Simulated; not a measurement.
**Geometry relaxation, with input and output: ScF3 (part 1 of 3)**

The run: geometry relaxation of ScF3 (R32, 4 atoms in the cell). Method and program: DFT, PBE, plane waves, PAW, no spin polarisation.

The structure derives from a Materials Project entry.

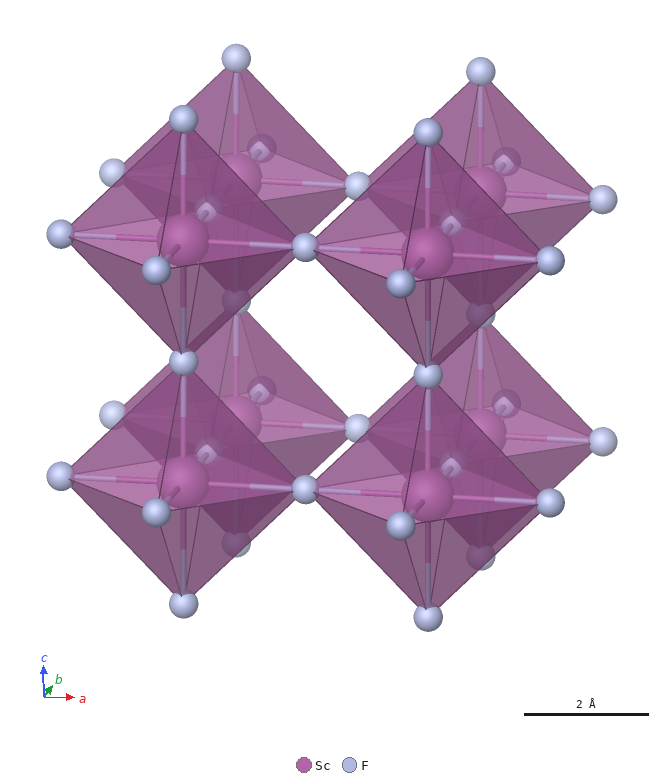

Figure 1. The starting structure (polyhedral view of the cell of the calculation, seen slightly off an axis; polyhedra are completed across the faces of the cell).

### The input
```yaml
crystal:
  lattice:
    - [2.8568377683, 1.6493960546, 2.3311475933]
    - [-2.8568377683, 1.6493960546, 2.3311475933]
    - [0.0, -3.2987921091, 2.3311475933]
  atoms:
    - { symbol: Sc, position: [0.0, 0.0, 0.0] }
    - { symbol: F, position: [0.5, 0.00193025, 0.99806975] }
    - { symbol: F, position: [0.00193025, 0.99806975, 0.5] }
    - { symbol: F, position: [0.99806975, 0.5, 0.00193025] }
basis:
  ecutwfc: "250 eV"
kpoints:
  mp_grid: { grid: [6, 6, 6] }
hamiltonian:
  xc: pbe
scf:
  occupations: { method: gaussian, width: 0.02 }
  mixing: { preconditioner: ldos }
output:
  forces: true
  eigenvalues: true
  stress: true
relax:
  adjacent_minimum: "off"
  f_tol: 0.005
  max_steps: 80
  cell: { stress_tol: 0.05 }
```

Hardware: 8 threads of Arm Neoverse V1, 24 GiB of memory available, shared host.

Launched with:
```bash
dft run input.yaml --threads 8 --pin off --max-ram 14336MiB --backend cpu --events-out ev --progress --plain --runs-dir out
```

### Output
```
Warning: basis.ecutwfc = 250 eV is below the records' recommended 420 eV, and the density's cutoff is lower with it unless basis.ecutrho_ratio is high enough to keep the records' density cutoff: compare with a run at a higher cutoff
The last accepted step is kept in [file] (removed where the run ends without a failure and the disk answers)
Engine: dft, aarch64-unknown-linux-gnu
Pseudopotentials: kind: paw
Pseudopotential: Sc, paw, valence charge 11, recommended cutoff 420 eV (normal), Sc.paw
Pseudopotential: F, paw, valence charge 7, recommended cutoff 420 eV (normal), F.paw
Functional definition: PBE
  parameter kappa = 0.804
  parameter beta = 0.06672455060314922
  exchange = pbe_x(kappa = kappa, mu = beta*pi^2/3)
  correlation = pbe_c(beta = beta)
Crystal: 4 atoms, lattice volume = 65.907 Å³
Basis set: ecut = 250 eV, 619 PW (Γ), exchange–correlation on 48×48×48 points (8 copies of the dense FFT grid, shifted against one another)
Bands: 20, of which v1, the nominal top of the filled ones, is band 16 counted from 1 (15 counted from 0)
Symmetry: 6 space group operations
Space group: R32 (ITA 155), of the structure as read, at distance tolerance 4.0e-5 Å
k-points: 32 of 216 (time reversal used)
Non-local potential: Sc, projectors of the file, l = 0: 3, l = 1: 2, l = 2: 3, l = 3: 1
Non-local potential: F, projectors of the file, l = 0: 2, l = 1: 2, l = 2: 1
PAW form: soft (Blöchl's): semilocal exchange-correlation on the pseudo side does not see the compensation charge
PAW one-centre angular grid: Sc, 590 points (default); XC on 64 Gauss nodes
PAW one-centre angular grid: F, 110 points (default); XC on 64 Gauss nodes
Initial density: superposition of atomic densities (neutral atoms: chi_scale 0, normalization atom), corrected by the library's trained network
Initial wavefunctions: pseudopotential atomic-orbital guess
Functional: x = pbe(κ = 0.804, μ = 0.2195149727645171), c = pbe(β = 0.06672455060314922)
SCF iter   1: F=—  HF=-4559.944850 eV  |F-HF|=—  |Δ(HF+E_count)|=         —  Δρ=8.03e-2  dr2=1.21e0  ethr=1.77e-3  ⟨swp⟩=5.7  Hψ=2692  notcnv=0
SCF iter   2: F=—  HF=-4560.748464 eV  |F-HF|=—  |Δ(HF+E_count)|=   8.04e-1  Δρ=9.48e-2  dr2=3.73e0  ethr=1.77e-3  ⟨swp⟩=2.1  Hψ=1529  notcnv=0  recentre
SCF iter   3: F=—  HF=-4559.579462 eV  |F-HF|=—  |Δ(HF+E_count)|=    1.17e0  Δρ=2.17e-2  dr2=9.05e-2  ethr=1.77e-3  ⟨swp⟩=2.9  Hψ=1296  notcnv=0
SCF iter   4: F=—  HF=-4559.554620 eV  |F-HF|=—  |Δ(HF+E_count)|=   2.48e-2  Δρ=1.40e-3  dr2=6.92e-4  ethr=2.83e-4  ⟨swp⟩=2.0  Hψ=1299  notcnv=0
SCF iter   5: F=—  HF=-4559.554520 eV  |F-HF|=—  |Δ(HF+E_count)|=   1.00e-4  Δρ=1.96e-4  dr2=2.43e-5  ethr=2.16e-6  ⟨swp⟩=2.0  Hψ=1280  notcnv=0
SCF iter   6: F=—  HF=-4559.550142 eV  |F-HF|=—  |Δ(HF+E_count)|=   4.38e-3  Δρ=1.61e-4  dr2=1.14e-5  ethr=7.60e-8  ⟨swp⟩=2.0  Hψ=1280  notcnv=0
SCF iter   7: F=—  HF=-4559.550139 eV  |F-HF|=—  |Δ(HF+E_count)|=   2.72e-6  Δρ=4.56e-5  dr2=9.41e-7  ethr=3.56e-8  ⟨swp⟩=2.8  Hψ=1039  notcnv=0
SCF iter   8: F=-4559.550139 eV  HF=-4559.550139 eV  |F-HF|=2.04e-8  |Δ(HF+E_count)|=   2.37e-7  Δρ=8.25e-6  dr2=2.53e-8  ethr=3.13e-10  ⟨swp⟩=4.9  Hψ=2571  notcnv=0
SCF 1 converged in 8 iterations: F = -4559.550139 eV  dr2 = 2.53e-8
  greatest PAW one-centre occupation: 1.006 electrons in one spin orbital (limit 2), on the Sc atom at site 0 (counted from 0), in its partial waves of l = 1
relax step   1: F+E_penalty+E_count = -4559.55013897 eV  Δ(F+E_penalty+E_count) = +0.000e0 eV  max|allowed force component| = 1.619e-2 eV/Å  Δτ_max = 0.0000 Å  P = -2.098 GPa  Ω = 65.907 Å³  (8 SCF iters, dr2 threshold 1.00e-7 eV, accepted)
Crystal: 4 atoms, lattice volume = 64.931 Å³
Basis set: ecut = 250 eV, 587 PW (Γ), exchange–correlation on 48×48×48 points (8 copies of the dense FFT grid, shifted against one another)
Initial density: handed on by an earlier stage of this run
Initial wavefunctions: those handed on with the density
iter 1 solved again at ethr=1.37e-5 eV; its pass at ethr=3.10e-3 eV (dr2=4.39e-3 eV) is discarded
SCF iter   1: F=—  HF=-4560.163976 eV  |F-HF|=—  |Δ(HF+E_count)|=         —  Δρ=4.00e-3  dr2=4.44e-3  ethr=1.37e-5  ⟨swp⟩=1.0  Hψ=3692  notcnv=0
SCF iter   2: F=—  HF=-4560.163923 eV  |F-HF|=—  |Δ(HF+E_count)|=   5.29e-5  Δρ=3.81e-3  dr2=5.24e-3  ethr=1.37e-5  ⟨swp⟩=2.1  Hψ=1282  notcnv=0
SCF iter   3: F=—  HF=-4560.162179 eV  |F-HF|=—  |Δ(HF+E_count)|=   1.74e-3  Δρ=1.02e-3  dr2=4.88e-4  ethr=1.37e-5  ⟨swp⟩=2.0  Hψ=1152  notcnv=0
SCF iter   4: F=—  HF=-4560.162035 eV  |F-HF|=—  |Δ(HF+E_count)|=   1.45e-4  Δρ=1.43e-4  dr2=2.42e-6  ethr=1.52e-6  ⟨swp⟩=2.0  Hψ=993  notcnv=0
SCF iter   5: F=—  HF=-4560.157689 eV  |F-HF|=—  |Δ(HF+E_count)|=   4.35e-3  Δρ=7.49e-5  dr2=1.14e-6  ethr=1.25e-9  ⟨swp⟩=7.1  Hψ=3058  notcnv=0
SCF iter   6: F=-4560.157689 eV  HF=-4560.157689 eV  |F-HF|=5.86e-8  |Δ(HF+E_count)|=   1.37e-7  Δρ=3.97e-5  dr2=2.93e-7  ethr=1.25e-9  ⟨swp⟩=2.6  Hψ=1947  notcnv=0
SCF 2 converged in 6 iterations: F = -4560.157689 eV  dr2 = 2.93e-7
  greatest PAW one-centre occupation: 1.005 electrons in one spin orbital (limit 2), on the Sc atom at site 0 (counted from 0), in its partial waves of l = 1
relax step   2: F+E_penalty+E_count = -4560.15768914 eV  Δ(F+E_penalty+E_count) = -6.076e-1 eV  max|allowed force component| = 1.072e-2 eV/Å  Δτ_max = 0.0029 Å  P = +5.107 GPa  Ω = 64.931 Å³  energy of the carried Pulay correction = +6.166e-1 eV  (6 SCF iters, dr2 threshold 4.00e-7 eV, rejected (line search))
Crystal: 4 atoms, lattice volume = 65.614 Å³
Basis set: ecut = 250 eV, 617 PW (Γ), exchange–correlation on 48×48×48 points (8 copies of the dense FFT grid, shifted against one another)
iter 1 solved again at ethr=7.67e-6 eV; its pass at ethr=3.10e-3 eV (dr2=2.46e-3 eV) is discarded
SCF iter   1: F=—  HF=-4559.741540 eV  |F-HF|=—  |Δ(HF+E_count)|=         —  Δρ=2.74e-3  dr2=2.18e-3  ethr=7.67e-6  ⟨swp⟩=2.0  Hψ=3647  notcnv=0
SCF iter   2: F=—  HF=-4559.741486 eV  |F-HF|=—  |Δ(HF+E_count)|=   5.42e-5  Δρ=2.64e-3  dr2=2.55e-3  ethr=6.82e-6  ⟨swp⟩=2.0  Hψ=1280  notcnv=0
SCF iter   3: F=—  HF=-4559.740633 eV  |F-HF|=—  |Δ(HF+E_count)|=   8.53e-4  Δρ=7.13e-4  dr2=2.40e-4  ethr=6.82e-6  ⟨swp⟩=2.0  Hψ=1148  notcnv=0
SCF iter   4: F=—  HF=-4559.740564 eV  |F-HF|=—  |Δ(HF+E_count)|=   6.98e-5  Δρ=9.97e-5  dr2=1.22e-6  ethr=7.50e-7  ⟨swp⟩=2.5  Hψ=1103  notcnv=0
SCF iter   5: F=—  HF=-4559.736192 eV  |F-HF|=—  |Δ(HF+E_count)|=   4.37e-3  Δρ=6.95e-5  dr2=9.58e-7  ethr=3.81e-9  ⟨swp⟩=3.5  Hψ=1555  notcnv=0
SCF iter   6: F=—  HF=-4559.736192 eV  |F-HF|=—  |Δ(HF+E_count)|=   1.34e-7  Δρ=4.22e-5  dr2=3.64e-7  ethr=3.00e-9  ⟨swp⟩=1.0  Hψ=640  notcnv=0
SCF iter   7: F=—  HF=-4559.736192 eV  |F-HF|=—  |Δ(HF+E_count)|=   5.77e-8  Δρ=2.34e-5  dr2=1.09e-7  ethr=1.14e-9  ⟨swp⟩=1.0  Hψ=640  notcnv=0
SCF iter   8: F=—  HF=-4559.736192 eV  |F-HF|=—  |Δ(HF+E_count)|=   1.57e-8  Δρ=1.04e-5  dr2=2.12e-8  ethr=3.41e-10  ⟨swp⟩=1.0  Hψ=640  notcnv=0
SCF iter   9: F=—  HF=-4559.736192 eV  |F-HF|=—  |Δ(HF+E_count)|=   3.92e-9  Δρ=1.13e-6  dr2=2.46e-10  ethr=6.63e-11  ⟨swp⟩=2.0  Hψ=724  notcnv=0
SCF iter  10: F=-4559.736192 eV  HF=-4559.736192 eV  |F-HF|=9.09e-13  |Δ(HF+E_count)|=  8.91e-11  Δρ=5.14e-8  dr2=1.15e-12  ethr=1.00e-12  ⟨swp⟩=4.0  Hψ=2022  notcnv=0
the search or the solves at the SCF's close seem to have found levels that the self-consistency loop had missed (the run counts 1). By its estimate they hold under 1e-12 electrons; where the run keeps them, the occupations were computed again with them
SCF 3 converged in 10 iterations: F = -4559.736192 eV  dr2 = 1.15e-12
relax step   3: F+E_penalty+E_count = -4559.73619211 eV  Δ(F+E_penalty+E_count) = -1.861e-1 eV  max|allowed force component| = 1.058e-2 eV/Å  Δτ_max = 0.0037 Å  P = +0.051 GPa  Ω = 65.614 Å³  energy of the carried Pulay correction = +1.841e-1 eV  (10 SCF iters, accepted)
Crystal: 4 atoms, lattice volume = 65.622 Å³
iter 1 solved again at ethr=1.87e-6 eV; its pass at ethr=3.10e-3 eV (dr2=6.00e-4 eV) is discarded
SCF iter   1: F=—  HF=-4559.736095 eV  |F-HF|=—  |Δ(HF+E_count)|=         —  Δρ=2.19e-3  dr2=6.02e-4  ethr=1.87e-6  ⟨swp⟩=1.1  Hψ=3000  notcnv=0
SCF iter   2: F=—  HF=-4559.736140 eV  |F-HF|=—  |Δ(HF+E_count)|=   4.48e-5  Δρ=5.41e-4  dr2=6.50e-5  ethr=1.87e-6  ⟨swp⟩=2.0  Hψ=1024  notcnv=0
SCF iter   3: F=—  HF=-4559.731737 eV  |F-HF|=—  |Δ(HF+E_count)|=   4.40e-3  Δρ=7.85e-5  dr2=1.79e-6  ethr=2.03e-7  ⟨swp⟩=2.0  Hψ=1256  notcnv=0
SCF iter   4: F=—  HF=-4559.731737 eV  |F-HF|=—  |Δ(HF+E_count)|=   3.60e-7  Δρ=5.54e-5  dr2=1.26e-6  ethr=6.95e-10  ⟨swp⟩=5.2  Hψ=2700  notcnv=0
SCF iter   5: F=-4559.731737 eV  HF=-4559.731737 eV  |F-HF|=7.47e-8  |Δ(HF+E_count)|=   3.11e-7  Δρ=1.44e-5  dr2=9.73e-8  ethr=6.95e-10  ⟨swp⟩=2.5  Hψ=2316  notcnv=0
SCF 4 converged in 5 iterations: F = -4559.731737 eV  dr2 = 9.73e-8
relax step   4: F+E_penalty+E_count = -4559.73173711 eV  Δ(F+E_penalty+E_count) = +4.455e-3 eV  max|allowed force component| = 5.922e-4 eV/Å  Δτ_max = 0.0069 Å  P = +0.000 GPa  Ω = 65.622 Å³  energy of the carried Pulay correction = +1.795e-1 eV  (5 SCF iters, dr2 threshold 2.22e-7 eV, accepted)
Initial wavefunctions: pseudopotential atomic-orbital guess (no wavefunctions were taken with the density)
iter 1 solved again at ethr=4.89e-7 eV; its pass at ethr=3.10e-3 eV (dr2=1.56e-4 eV) is discarded
SCF iter   1: F=—  HF=-4559.577230 eV  |F-HF|=—  |Δ(HF+E_count)|=         —  Δρ=1.12e-3  dr2=2.71e-4  ethr=4.89e-7  ⟨swp⟩=3.0  Hψ=4096  notcnv=0
eigensolver tolerance schedule calibrated: the retry pair's looser diagonalisation under-reported the residual by θ = 0.42 (0.11/decade); ethr = c·dr2/N_el runs at the constant in force after the calibration composes with the one it found (an armed cap, an earlier calibration), c = 8.1e-2
SCF iter   2: F=—  HF=-4559.577416 eV  |F-HF|=—  |Δ(HF+E_count)|=   1.86e-4  Δρ=1.47e-3  dr2=9.17e-4  ethr=4.89e-7  ⟨swp⟩=2.1  Hψ=1133  notcnv=0  recentre
SCF iter   3: F=—  HF=-4559.577151 eV  |F-HF|=—  |Δ(HF+E_count)|=   2.64e-4  Δρ=3.06e-4  dr2=2.23e-5  ethr=4.89e-7  ⟨swp⟩=2.0  Hψ=1024  notcnv=0
SCF iter   4: F=—  HF=-4559.572743 eV  |F-HF|=—  |Δ(HF+E_count)|=   4.41e-3  Δρ=6.34e-5  dr2=6.87e-7  ethr=5.61e-8  ⟨swp⟩=2.0  Hψ=1280  notcnv=0
SCF iter   5: F=—  HF=-4559.572745 eV  |F-HF|=—  |Δ(HF+E_count)|=   1.94e-6  Δρ=2.82e-5  dr2=1.34e-7  ethr=1.73e-9  ⟨swp⟩=1.0  Hψ=640  notcnv=0
SCF iter   6: F=—  HF=-4559.572745 eV  |F-HF|=—  |Δ(HF+E_count)|=   7.11e-8  Δρ=2.44e-6  dr2=1.61e-9  ethr=3.38e-10  ⟨swp⟩=3.0  Hψ=1145  notcnv=0
SCF iter   7: F=-4559.572745 eV  HF=-4559.572745 eV  |F-HF|=9.09e-13  |Δ(HF+E_count)|=  2.60e-10  Δρ=2.72e-7  dr2=1.49e-11  ethr=1.00e-12  ⟨swp⟩=3.0  Hψ=2611  notcnv=0
SCF 5 converged in 7 iterations: F = -4559.572745 eV  dr2 = 1.49e-11
relax step   5: F+E_penalty+E_count = -4559.57274510 eV  Δ(F+E_penalty+E_count) = +1.590e-1 eV  max|allowed force component| = 6.841e-4 eV/Å  Δτ_max = 0.0000 Å  P = -1.748 GPa  Ω = 65.622 Å³  stress off target by 1.76e0 GPa  SCF on the basis re-selected at this cell (its energy is not comparable with the rows above)  (7 SCF iters)
basis re-selected at this cell: Δ(F+E_penalty+E_count) = +1.590e-1 eV, ΔP = -1.748 GPa vs the last step (what re-selecting the basis moved, of the pressure what is left beyond the Pulay correction that the steps carried, after the strain that the cell walked since its last selection, with what the two solves' SCF thresholds leave and, on support functions, any second-order correction that the steps lacked; it is no measure of the basis error at this ecutwfc). This SCF's stress stands 1.76e0 GPa from its target on what of the cell is left free (relax.cell.stress_tol is 5.00e-2 GPa) and its largest allowed force component is 6.84e-4 eV/Å (relax.f_tol is 5.00e-3 eV/Å): not within both, so this SCF does not close the relaxation
Crystal: 4 atoms, lattice volume = 65.387 Å³
iter 1 solved again at ethr=8.92e-7 eV; its pass at ethr=3.10e-3 eV (dr2=2.85e-4 eV) is discarded
SCF iter   1: F=—  HF=-4559.726141 eV  |F-HF|=—  |Δ(HF+E_count)|=         —  Δρ=9.48e-4  dr2=2.57e-4  ethr=8.92e-7  ⟨swp⟩=1.4  Hψ=3223  notcnv=0
SCF iter   2: F=—  HF=-4559.721755 eV  |F-HF|=—  |Δ(HF+E_count)|=   4.39e-3  Δρ=9.52e-4  dr2=3.39e-4  ethr=8.03e-7  ⟨swp⟩=2.0  Hψ=1280  notcnv=0
SCF iter   3: F=—  HF=-4559.721657 eV  |F-HF|=—  |Δ(HF+E_count)|=   9.80e-5  Δρ=3.60e-4  dr2=6.92e-5  ethr=8.03e-7  ⟨swp⟩=2.0  Hψ=1024  notcnv=0
SCF iter   4: F=-4559.721636 eV  HF=-4559.721636 eV  |F-HF|=2.24e-8  |Δ(HF+E_count)|=   2.09e-5  Δρ=3.17e-5  dr2=1.77e-7  ethr=1.25e-9  ⟨swp⟩=4.2  Hψ=3251  notcnv=0
SCF 6 converged in 4 iterations: F = -4559.721636 eV  dr2 = 1.77e-7
relax step   6: F+E_penalty+E_count = -4559.72163647 eV  Δ(F+E_penalty+E_count) = -1.489e-1 eV  max|allowed force component| = 1.548e-5 eV/Å  Δτ_max = 0.0004 Å  P = -0.737 GPa  Ω = 65.387 Å³  energy of the carried Pulay correction = +1.471e-1 eV  (4 SCF iters, dr2 threshold 4.00e-7 eV, accepted)
Crystal: 4 atoms, lattice volume = 65.217 Å³
iter 1 solved again at ethr=5.05e-7 eV; its pass at ethr=3.10e-3 eV (dr2=1.62e-4 eV) is discarded
SCF iter   1: F=—  HF=-4559.832978 eV  |F-HF|=—  |Δ(HF+E_count)|=         —  Δρ=7.30e-4  dr2=1.46e-4  ethr=5.05e-7  ⟨swp⟩=1.5  Hψ=3268  notcnv=0
SCF iter   2: F=—  HF=-4559.828602 eV  |F-HF|=—  |Δ(HF+E_count)|=   4.38e-3  Δρ=7.29e-4  dr2=1.99e-4  ethr=4.56e-7  ⟨swp⟩=2.0  Hψ=1280  notcnv=0
SCF iter   3: F=—  HF=-4559.828545 eV  |F-HF|=—  |Δ(HF+E_count)|=   5.65e-5  Δρ=2.78e-4  dr2=4.05e-5  ethr=4.56e-7  ⟨swp⟩=2.0  Hψ=1024  notcnv=0
SCF iter   4: F=-4559.828533 eV  HF=-4559.828533 eV  |F-HF|=4.19e-9  |Δ(HF+E_count)|=   1.22e-5  Δρ=2.87e-5  dr2=1.42e-7  ethr=1.25e-9  ⟨swp⟩=4.1  Hψ=3189  notcnv=0
SCF 7 converged in 4 iterations: F = -4559.828533 eV  dr2 = 1.42e-7
relax step   7: F+E_penalty+E_count = -4559.82853278 eV  Δ(F+E_penalty+E_count) = -1.069e-1 eV  max|allowed force component| = 1.076e-3 eV/Å  Δτ_max = 0.0006 Å  P = +0.002 GPa  Ω = 65.217 Å³  energy of the carried Pulay correction = +2.536e-1 eV  (4 SCF iters, dr2 threshold 4.00e-7 eV, accepted)
iter 1 solved again at ethr=2.16e-8 eV; its pass at ethr=3.10e-3 eV (dr2=6.90e-6 eV) is discarded
```

Run time: the run behind this (4 atoms in its input) took 8 s (wall time) on 8 threads of Arm Neoverse V1. The machine was shared with other jobs. The program was a development build.
